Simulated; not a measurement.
# PbSe (Clausthalite): optical spectrum from first principles

Wanted: where PbSe (Clausthalite) starts to absorb, how strongly, and its refractive index.

Main program and level: unnamed code; DFT, PBE, plane-wave PAW, default files, scalar-relativistic, independent-particle optical response without local fields.

**What experiment says.**

“Multiple valence bands convergence and strong phonon scattering lead to high thermoelectric performance in p-type PbSe” (2022, pmc:9296461) reports for PbSe, cubic rock salt, by infrared diffuse reflectance (undoped, melt-grown polycrystalline PbSe, 300 K): band gap (optical gap from Kubelka-Munk analysis) about 0.24 eV [optical gap from Kubelka-Munk diffuse reflectance of a polycrystalline sample …].

**1. Set-up**

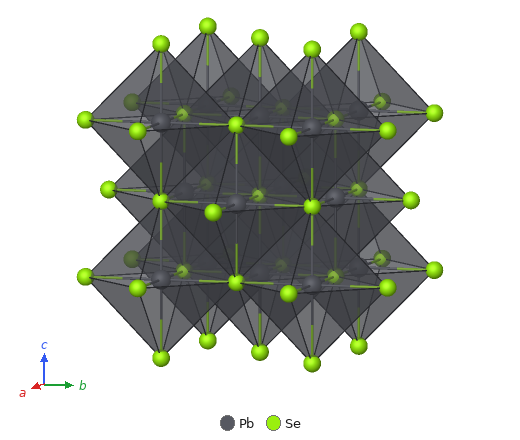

The cell as given, slightly off an axis (lead dark grey, selenium green). This picture shows the conventional cell, with its axes. Some periodic images of atoms are drawn too.

**2. Ground state and bands**

First the ground state: is it a metal or has it a gap?

This step: DFT, PBE, plane-wave PAW, default files, scalar-relativistic, ground state.

Input file input.yaml:

```yaml
crystal:
  lattice:
    - [0.0, 3.06065, 3.06065]
    - [3.06065, 0.0, 3.06065]
    - [3.06065, 3.06065, 0.0]
  atoms:
    - { symbol: Pb, position: [0.0, 0.0, 0.0] }
    - { symbol: Se, position: [0.5, 0.5, 0.5] }
kpoints:
  mp_grid: { grid: [6, 6, 6] }
  band_path:
    path:
      - [[0.0, 0.0, 0.0], [0.5, 0.0, 0.5], [0.5, 0.25, 0.75], [0.375, 0.375, 0.75], [0.0, 0.0, 0.0], [0.5, 0.5, 0.5], [0.625, 0.25, 0.625], [0.5, 0.25, 0.75], [0.5, 0.5, 0.5], [0.375, 0.375, 0.75]]
      - [[0.625, 0.25, 0.625], [0.5, 0.0, 0.5]]
    npoints: 7
scf:
  occupations: { method: fermi_dirac, width: 0.05 }
  n_extra_bands: 6
hamiltonian:
  xc: pbe
  pseudopotentials: { kind: paw }
output:
  forces: true
  stress: true
  populations: true
  write_bands: true
  write_density: true
  write_potential: true
  elf: true
  volumetric_format: npy
```

Started as:

```console
$ dft run input.yaml --threads 4 --pin off --max-ram 8192MiB --backend cpu --events-out ev --progress --plain --runs-dir out
```

Numbers of over 12 decimals in the logs are rounded to 6 here.

Log:

```text
scf.n_extra_bands = 6 over 15 filled bands (N_el = 30.0): the run solves 21 bands
Engine: dft, aarch64-unknown-linux-gnu
Pseudopotentials: kind: paw
Pseudopotential: Pb, paw, valence charge 14, recommended cutoff 420 eV (normal), Pb.paw
Pseudopotential: Se, paw, valence charge 16, recommended cutoff 420 eV (normal), Se.paw
Functional definition: PBE
  parameter kappa = 0.804
  parameter beta = 0.066725
  exchange = pbe_x(kappa = kappa, mu = beta*pi^2/3)
  correlation = pbe_c(beta = beta)
Crystal: 2 atoms, lattice volume = 57.342 Å³
Basis set: ecut = 420 eV, 1139 PW (Γ), exchange–correlation on 60×60×60 points (8 copies of the dense FFT grid, shifted against one another)
Bands: 21, of which v1, the nominal top of the filled ones, is band 15 counted from 1 (14 counted from 0)
Symmetry: 48 space group operations
Space group: Fm-3m (ITA 225), of the structure as read, at distance tolerance 3.9e-5 Å
k-points: 16 of 216
Non-local potential: Pb, projectors of the file, l = 0: 2, l = 1: 2, l = 2: 2, l = 3: 2
Non-local potential: Se, projectors of the file, l = 0: 2, l = 1: 2, l = 2: 3, l = 3: 1
PAW form: soft (Blöchl's): semilocal exchange-correlation on the pseudo side does not see the compensation charge
PAW one-centre angular grid: Pb, 590 points (default); XC on 64 Gauss nodes
PAW one-centre angular grid: Se, 590 points (default); XC on 64 Gauss nodes
Initial density: superposition of atomic densities (neutral atoms: chi_scale 0, normalization atom), corrected by the library's trained network
Initial wavefunctions: pseudopotential atomic-orbital guess
Functional: x = pbe(κ = 0.804, μ = 0.219515), c = pbe(β = 0.066725)
SCF iter   1: F=—  HF=-17376.607150 eV  |F-HF|=—  |Δ(HF+E_count)|=         —  Δρ=5.32e-4  dr2=1.64e-4  ethr=1.77e-3  ⟨swp⟩=6.3  Hψ=1666  notcnv=0  defer=1
preconditioner: auto → none  [insulator: Δε(μ)=0.288 eV  Ē_g=17.144 eV  σ=0.050 eV  W_gap=0.89  n_scr=14 (ndim 8)  ℏωp=21.9 eV  f_vac=0.019  D(μ)=0.07/eV (n_scr^D=0)  ε∞_Penn≈2.6]
SCF iter   2: F=—  HF=-17376.606183 eV  |F-HF|=—  |Δ(HF+E_count)|=   9.67e-4  Δρ=3.84e-4  dr2=5.77e-5  ethr=5.46e-7  ⟨swp⟩=2.4  Hψ=718  notcnv=0  defer=4
SCF iter   3: F=—  HF=-17376.606178 eV  |F-HF|=—  |Δ(HF+E_count)|=   5.12e-6  Δρ=2.04e-4  dr2=1.18e-5  ethr=1.92e-7  ⟨swp⟩=2.1  Hψ=439  notcnv=0  defer=4
SCF iter   4: F=—  HF=-17376.606198 eV  |F-HF|=—  |Δ(HF+E_count)|=   2.00e-5  Δρ=5.18e-5  dr2=1.95e-6  ethr=3.92e-8  ⟨swp⟩=2.0  Hψ=550  notcnv=0  defer=4
SCF iter   5: F=—  HF=-17376.606198 eV  |F-HF|=—  |Δ(HF+E_count)|=   2.77e-7  Δρ=3.45e-5  dr2=8.95e-7  ethr=6.49e-9  ⟨swp⟩=2.1  Hψ=385  notcnv=0  defer=4
SCF iter   6: F=—  HF=-17376.606197 eV  |F-HF|=—  |Δ(HF+E_count)|=   3.84e-7  Δρ=1.58e-5  dr2=1.84e-7  ethr=2.98e-9  ⟨swp⟩=2.0  Hψ=411  notcnv=0  defer=4
SCF iter   7: F=-17376.606197 eV  HF=-17376.606197 eV  |F-HF|=4.74e-8  |Δ(HF+E_count)|=   9.00e-8  Δρ=7.36e-6  dr2=3.92e-8  ethr=3.33e-10  ⟨swp⟩=11.1  Hψ=2106  notcnv=0
SCF 1 converged in 7 iterations: F = -17376.606197 eV  dr2 = 3.92e-8
  greatest PAW one-centre occupation: 1.000 electrons in one spin orbital (limit 2), on the Se atom at site 1 (counted from 0), in its partial waves of l = 2
NSCF: frozen V_eff on 72 k-points
SCF converged after 7 iterations
Free energy (F): -17376.606197 eV
Harris-Foulkes:  -17376.606197 eV  (|F-HF|=4.74e-8)
Internal energy: -17376.605427 eV  (E = F + TS)
E sigma→0 (E₀):  -17376.605812 eV
Entropy (-TS):   -0.000771 eV (-0.385 meV/atom)
Fermi energy:    9.175156 eV
--- Per-component energies (eV) ---
  E_band       = -425.203452
  E_kinetic    = 406.243156
  E_local      = -3527.422126  (includes V_loc(G=0)·N_el)
  E_nonlocal   = -245.928278
  E_hartree    = 1642.731474
  E_xc         = -325.827515
  E_vxc        = -231.542543  (∫ρ·V_xc dr)
  E_paw        = -12314.694376  (= ΣΔE_a)
  E_vpaw       = -112.005079  (= ΣTr[D̂ρ^β])
  E_aug_tail   = -0.000502  (compensation charges beyond the density's cutoff)
  E_ewald      = -3011.707258
  E_smearing   = -0.000771  (= −TS)
  E_closure    = -0.000000  (closes the sum)
  Σ components = -17376.606197   (vs F -17376.606197, Δ=0.00e0)
--- Forces (eV/Å), atoms counted from 1 ---
  atom   1  Pb    -0.00000000     0.00000000     0.00000000
  atom   2  Se     0.00000000    -0.00000000     0.00000000
  max |Σ_I F_I| component: 1.31e-30 eV/Å
--- Stress (GPa, compression-positive) ---
        2.367378      -0.000000       0.000000
       -0.000000       2.367378       0.000000
       -0.000000       0.000000       2.367378
  P = ⅓ Tr σ = 2.3674 GPa (23.674 kbar)
--- Band table (eV; the first three rows and the last of 16) ---
  k-point 0: bands = [... 11 lower, 2.7316, 7.1445, 7.1445, 7.1445, 13.7410, 13.7410, 13.7410, 15.5499, ... 2 higher]
  k-point 1: bands = [... 11 lower, 2.0733, 7.2173, 7.2173, 7.5978, 12.1609, 12.6900, 12.6900, 15.3517, ... 2 higher]
  k-point 2: bands = [... 11 lower, 0.8659, 7.4138, 7.4138, 8.3560, 10.3722, 11.3102, 11.3102, 16.1180, ... 2 higher]
  k-point 15: bands = [... 11 lower, 1.1593, 4.3983, 5.2494, 7.3916, 11.9834, 13.4044, 14.5154, 15.5841, ... 2 higher]
--- Löwdin populations: 2 sites ---
  site symbol       q [e]
     0     Pb     13.5623
     1     Se     16.3833
  spilling = 0.001816 (of n_electrons = 30.000000)
```

The job ended after 1.1 s (4 threads of Arm Neoverse V1, shared host; peak memory 0.34 GiB; 3.4 s of CPU time).

Read-outs, printed or worked out from the files:

- free energy: -17376.6062 eV
- Fermi energy: 9.175 eV
- gap by band count: 0.2878 eV
- electrons: 30
- symmetry operations: 48
- pressure: 2.367 GPa
- volume: 57.34 Å³
- gap on the path: 0.2878 eV
- least direct gap on the path: 0.2878 eV

There is a gap, 0.29 eV on the path, so no carriers' term is needed. The cell is left with a pressure of 2.4 GPa, as it stands unrelaxed at this level.

The electronic bands at the labelled points (eV, zero at the Fermi level; v1 is the highest filled band, c1 the lowest empty one):

```tsv
point	v4	v3	v2	v1	c1	c2	c3	c4
Γ	-6.44	-2.03	-2.03	-2.03	4.57	4.57	4.57	6.38
X	-7.52	-5.13	-3.38	-3.38	3.55	5.46	5.46	5.90
W	-8.15	-4.38	-4.38	-0.94	1.74	4.80	4.80	7.58
K	-8.18	-4.73	-2.88	-2.54	3.24	3.87	5.29	5.68
Γ	-6.44	-2.03	-2.03	-2.03	4.57	4.57	4.57	6.38
L	-8.94	-1.62	-1.62	-0.14	0.14	1.55	1.55	8.40
U	-8.18	-4.73	-2.88	-2.54	3.24	3.87	5.29	5.68
W	-8.15	-4.38	-4.38	-0.94	1.74	4.80	4.80	7.58
L	-8.94	-1.62	-1.62	-0.14	0.14	1.55	1.55	8.40
K	-8.18	-4.73	-2.88	-2.54	3.24	3.87	5.29	5.68
jump to U	-8.18	-4.73	-2.88	-2.54	3.24	3.87	5.29	5.68
X	-7.52	-5.13	-3.38	-3.38	3.55	5.46	5.46	5.90
```

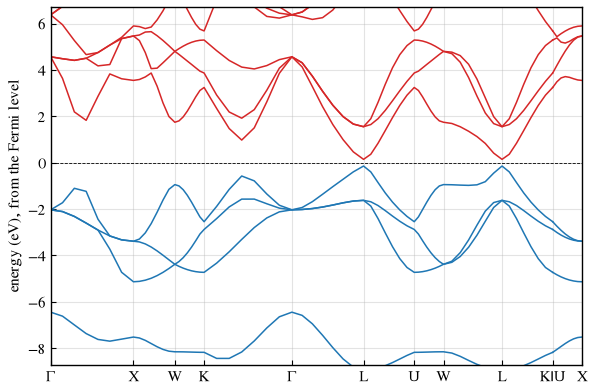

Electronic bands along the path; lines of filled and empty bands in two colours.

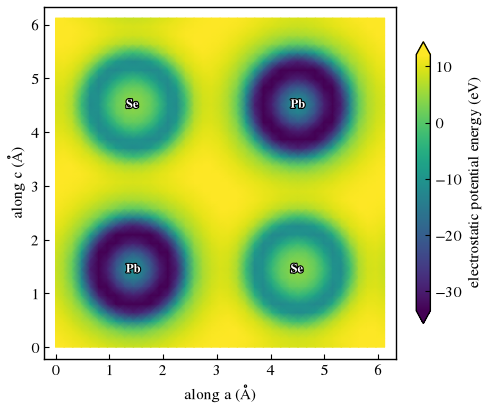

Electrostatic potential energy in the ac plane of the conventional cell at fractional y = 0.000, with atoms of Pb and Se within 0.2 Å of it. With pseudopotentials it is smooth inside the atoms' cores, unlike the true potential. The map starts off the cell's origin, so that atoms lie inside it.

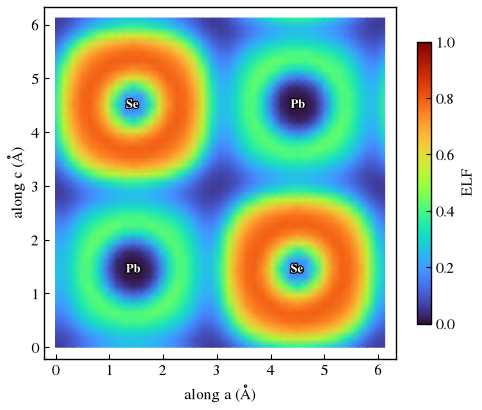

ELF in the ac plane of the conventional cell at fractional y = 0.000, with atoms of Pb and Se within 0.2 Å of it. It is the smooth field of the valence electrons, not physical close to the nuclei. The map starts off the cell's origin, so that atoms lie inside it.

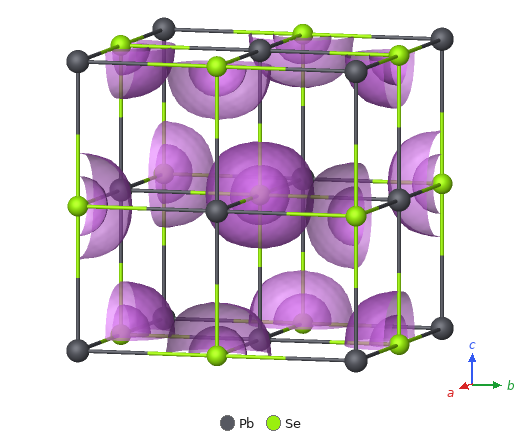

Surface of ELF = 0.72.

**3. Spectrum**

With the density converged, the vertical transitions are summed over the zone.

This step: DFT, PBE, plane-wave PAW, default files, scalar-relativistic, independent-particle optical response without local fields.

input.yaml, the sections that differ from step 2:

```yaml
kpoints:
  mp_grid: { grid: [6, 6, 6] }
scf:
  occupations: { method: gaussian, width: 0.02 }
output:
  optics:
    e_range: [0, 20]
    de: 0.05
    sigma: 0.1
    nscf_kmesh: { grid: [10, 10, 10] }
    bands: { spectra_wanted_up_to: 20 }
# crystal, hamiltonian: as in step 2
```

Log:

```text
[...]
Crystal: 2 atoms, lattice volume = 57.342 Å³
Basis set: ecut = 420 eV, 1139 PW (Γ)
Bands: 19, of which v1, the nominal top of the filled ones, is band 15 counted from 1 (14 counted from 0)
[... 1 set-up line as in the run before ...]
[...]
k-points: 16 of 216
[...]
SCF iter   1: F=—  HF=-17376.606728 eV  |F-HF|=—  |Δ(HF+E_count)|=         —  Δρ=5.33e-4  dr2=1.50e-4  ethr=1.77e-3  ⟨swp⟩=6.2  Hψ=1462  notcnv=0
[...]
SCF iter  10: F=-17376.605996 eV  HF=-17376.605996 eV  |F-HF|=7.28e-12  |Δ(HF+E_count)|=  5.82e-11  Δρ=6.69e-9  dr2=3.51e-14  ethr=1.00e-12  ⟨swp⟩=1.5  Hψ=1017  notcnv=0
SCF 1 converged in 10 iterations: F = -17376.605996 eV  dr2 = 3.51e-14
[...]
NSCF: frozen V_eff on 47 k-points
[...]
output.optics: what the bands over the 45 summed would add to eps1, eps2 and the energy-loss function is held between a lower and an upper bound (6 Lanczos steps). eps1, eps2 and their loss function (loss_summed_bands) are given on every row as the summed bands alone make them. Along an axis, on a row where the two bounds hold the loss function to about 1 % of the greater of itself and 0.5 % of |1/eps|, its cell (loss_completed) is given, with the completed eps1 and eps2 that it is formed of (a cell that is left empty reads nan in the table and null in the record). The two bounds hold it so along every axis on all 401 rows up to 20.000 eV. [rest of the remark cut]
SCF converged after 10 iterations
Free energy (F): -17376.605996 eV
[...]
Internal energy: -17376.605996 eV  (E = F + TS)
E sigma→0 (E₀):  -17376.605996 eV
Fermi energy:    9.175880 eV
[...]
--- Band table (eV; the first three rows and the last of 16) ---
  k-point 0: bands = [... 11 lower, 2.7323, 7.1455, 7.1455, 7.1455, 13.7415, 13.7415, 13.7415, 15.5503]
  k-point 1: bands = [... 11 lower, 2.0739, 7.2183, 7.2183, 7.5988, 12.1615, 12.6904, 12.6904, 15.3522]
  k-point 2: bands = [... 11 lower, 0.8664, 7.4148, 7.4148, 8.3569, 10.3728, 11.3106, 11.3106, 16.1187]
  k-point 15: bands = [... 11 lower, 1.1596, 4.3990, 5.2502, 7.3925, 11.9840, 13.4052, 14.5164, 15.5846]
```

Run time: 9 s. Hardware: 4 threads; peak memory 0.81 GiB.

Read-outs, printed or worked out from the files:

| Property | Result |
| --- | --- |
| electronic dielectric constant ε∞, mean over x, y and z (by symmetry where fewer were run) | 22.88 |
| absorption onset, first axis (α over 10⁴ cm⁻¹, or the direct gap if that lies higher) | 0.5419 eV |
| main peak of Im epsilon, first axis | 2.546 eV |
| centre of weight of the strongest loss peak in the window | 14.91 eV |
| photocurrent from vertical transitions in a film 500 nm thick on a perfect mirror (two passes), AM1.5G, no front reflection, all carriers collected | 64.36 mA/cm² |
| least direct gap on the mesh | 0.2874 eV |
| bands summed | 45 |
| spectra valid up to | 29.50 eV |
| program's estimate of the k-sum error in Im epsilon | 0.29 % |
| electrons in the f-sum | 19.58 |

The Im ε, any direction has structure finer than the step of the table below, so its rows give means over 1 eV, whole bins alone (the curve runs from 0 to 20 eV). Peaks (eV: height): 2.5: 52.8.

Im ε, any direction against photon energy; means over each step:

```tsv
photon energy (eV)	Im ε, any direction
1	4.89
2	27.5
3	29.3
4	8.75
5	3.56
6	2.59
7	3.11
8	3.79
9	2.42
10	2.04
11	1.53
12	1.15
13	0.811
14	0.463
15	0.345
16	0.323
17	0.310
18	0.503
19	0.623
```

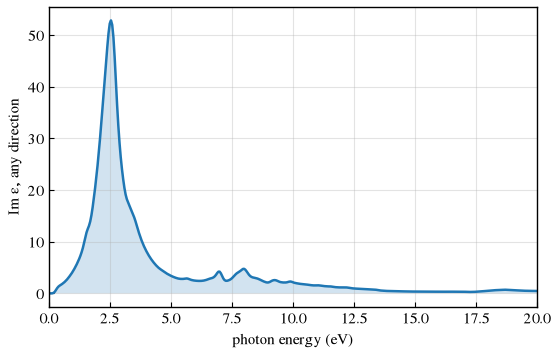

Im ε, any direction, plotted against photon energy.

Re ε, any direction against photon energy:

```tsv
photon energy (eV)	Re ε, any direction
0	22.9
1	26.6
2	34.2
3	-15.0
4	-9.13
5	-4.25
6	-1.49
7	-0.819
8	-0.953
9	-0.904
10	-1.11
11	-0.819
12	-0.657
13	-0.531
14	-0.238
15	0.0733
16	0.324
17	0.485
18	0.764
19	0.496
20	0.538
```

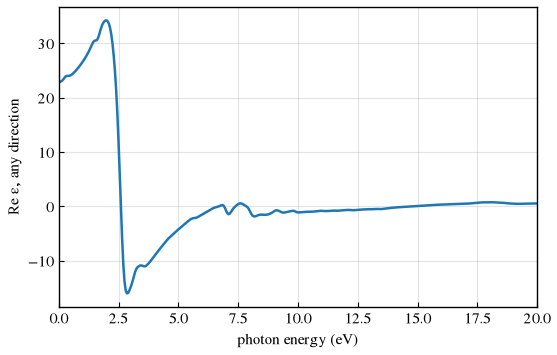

Re ε, any direction, plotted against photon energy.

Table of loss function −Im 1/ε at q → 0, any direction by energy loss; read off at these points:

```tsv
energy loss (eV)	loss function −Im 1/ε at q → 0, any direction
0.0	0
1.0	0.00597
2.0	0.0139
3.0	0.0300
4.0	0.0544
5.0	0.115
6.0	0.298
7.0	0.229
8.0	0.202
9.0	0.398
10.0	0.368
11.0	0.503
12.0	0.656
13.0	0.855
14.0	1.74
14.8	2.79
15.0	2.75
16.0	1.54
17.0	0.948
18.0	0.603
19.0	0.973
19.2	1.05
20.0	0.920
```

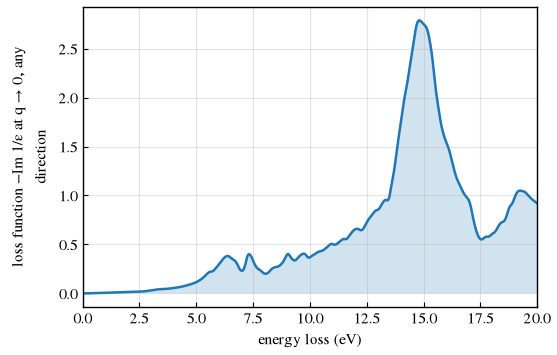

Loss function −Im 1/ε at q → 0, any direction against energy loss.

Values under 1 per cm are given as 1. Table of absorption coefficient, any direction by photon energy:

```tsv
photon energy (eV)	absorption coefficient, any direction (1/cm)
0.00	1
2.00	4.1e5
4.00	1.3e6
6.00	9.0e5
8.00	1.4e6
10.00	1.3e6
12.00	1.2e6
14.00	8.7e5
16.00	4.3e5
18.00	5.0e5
20.00	6.0e5
```

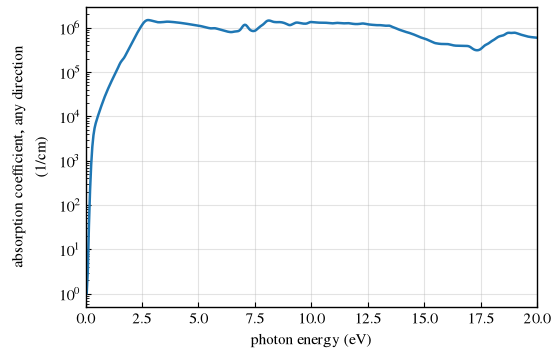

Absorption coefficient, any direction, plotted against photon energy.

The reflectivity at normal incidence, any direction has structure finer than the step of the table below, so its rows give means over 1 eV, whole bins alone (the curve runs from 0 to 20 eV). Peaks (eV: height): 2.9: 70.8, 7.1: 37.7, 8.2: 41.3, 13.6: 40.3.

The reflectivity at normal incidence, any direction by photon energy; means over each step:

```tsv
photon energy (eV)	reflectivity at normal incidence, any direction (%)
1	46.2
2	56.1
3	68.5
4	67.8
5	60.1
6	38.5
7	27.5
8	33.1
9	35.7
10	34.5
11	34.9
12	35.0
13	35.8
14	34.4
15	19.2
16	7.86
17	3.62
18	2.42
19	5.19
```

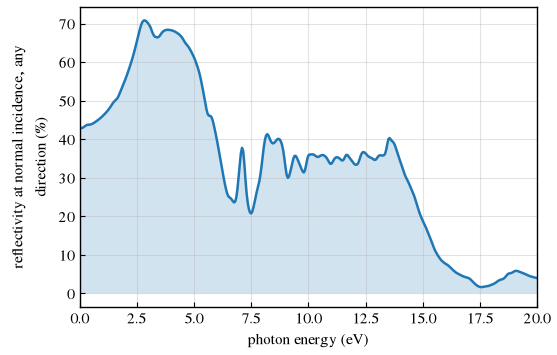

Reflectivity at normal incidence, any direction, plotted against photon energy.

Optical constants at common wavelengths, from n + ik = √ε:

```tsv
wavelength (nm)	n	k	R (%)	1/α
1550	5.05	0.294	44.9	419 nm
800	5.62	1.049	50.0	61 nm
532	6.20	3.520	61.4	12 nm
450	3.81	5.336	70.5	6.7 nm
365	2.05	3.885	66.4	7.5 nm
308	1.23	3.238	68.2	7.6 nm
248	0.78	2.203	61.3	9.0 nm
```

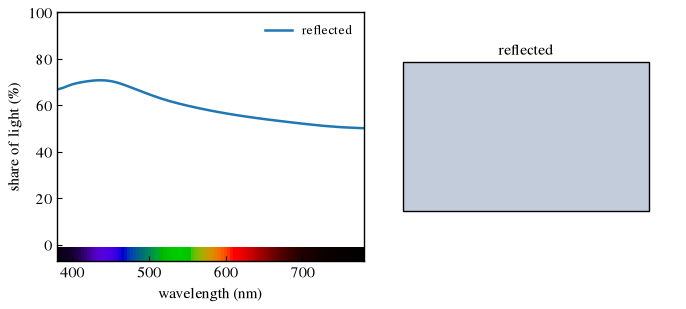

Light reflected across the visible range, with the colour that it makes of daylight (sRGB).

A polished face would reflect 60 % of daylight and look faintly blue (CIE x = 0.295, y = 0.312 under D65).

The f-sum over the summed bands holds 19.6 of the cell's 30 electrons outside the frozen cores, 22 of which lie in bands more than 12 eV below the Fermi level, whose transitions come at higher energies. Up to 20 eV the strength has a mean oscillator energy of 3.4 eV, well above the main peak, so higher transitions carry much of it.

**4. Summary of results**

```yaml
gap_on_the_path: 0.288 eV
least_direct_gap_on_the_path: 0.288 eV
electronic_dielectric_constant_eps_infinity_mean_over_x_y_and_z_by_symmetry_where_fewer_were_run_independent_particles: 22.9
absorption_onset_first_axis_alpha_over_1e4_cm_minus1_or_the_direct_gap_if_that_lies_higher: 0.542 eV
main_peak_of_im_epsilon_first_axis: 2.55 eV
centre_of_weight_of_the_strongest_loss_peak_in_the_window_first_axis: 14.9 eV
photocurrent_from_vertical_transitions_in_a_film_500_nm_thick_on_a_perfect_mirror_two_passes_am1p5g_no_front_reflection_all_carriers_collected: 64.4 mA/cm²
```

**Reading.** At this level (PBE, independent particles) PbSe has ε∞ = 22.9 and n = 5.05 at 1550 nm; absorption sets in near 0.5 eV, and Im ε peaks at 2.5 eV. The gap on the path is direct, 0.29 eV. The absorption coefficient passes 10⁴ cm⁻¹ at 0.54 eV, in the infrared, so it absorbs across the visible. The strongest loss structure up to 20 eV has its centre of weight at 14.9 eV; a free-electron gas of the 19.6 electrons in the f-sum would put its plasmon at 21.7 eV. Distinct maxima of Im ε, read by a parabola through the highest points, lie at 2.55 eV (53) and 7.98 eV (4.8). The f-sum over the summed bands holds 19.6 of the cell's 30 electrons outside the frozen cores, 22 of which lie in bands more than 12 eV below the Fermi level, whose transitions come at higher energies. Up to 20 eV the strength has a mean oscillator energy of 3.4 eV, well above the main peak, so higher transitions carry much of it. A polished face would reflect 60 % of daylight and look faintly blue (CIE x = 0.295, y = 0.312 under D65). Excitons and phonon-assisted transitions are missing, and so are local fields; PBE gaps are as a rule too small, which pulls the onset down and ε∞ up, while the missing spin-orbit coupling works the other way with such heavy atoms. In the base run ε includes the program's bounded estimate of what the bands above those summed add. Spin-orbit coupling is left out although heavy atoms are present.

Computed beside measured:

| quantity | measured | PBE |
| --- | --- | --- |
| band gap (least gap) (eV) | 0.24 | 0.29 (+0.05 eV) |

Measured values from pmc:9296461 (2022).

**Verdict.** The band gap is off by +0.05 eV. An optical gap can lie under the band gap by the exciton's binding. Spin-orbit coupling, left out here, can change the gap with such heavy elements. Zero-point and thermal motion shift the measured gap. No cell relaxation is part of this session.

[Logs are printed without paths, hosts, clocks, repeated set-up lines and the standing remarks that a program may print on its own settings, such as how far it seeks lower states.]

[Hosts, paths, dates, database ids (printed as entryN), source tags and the programs' standing remarks are cut or masked in the printed files.]
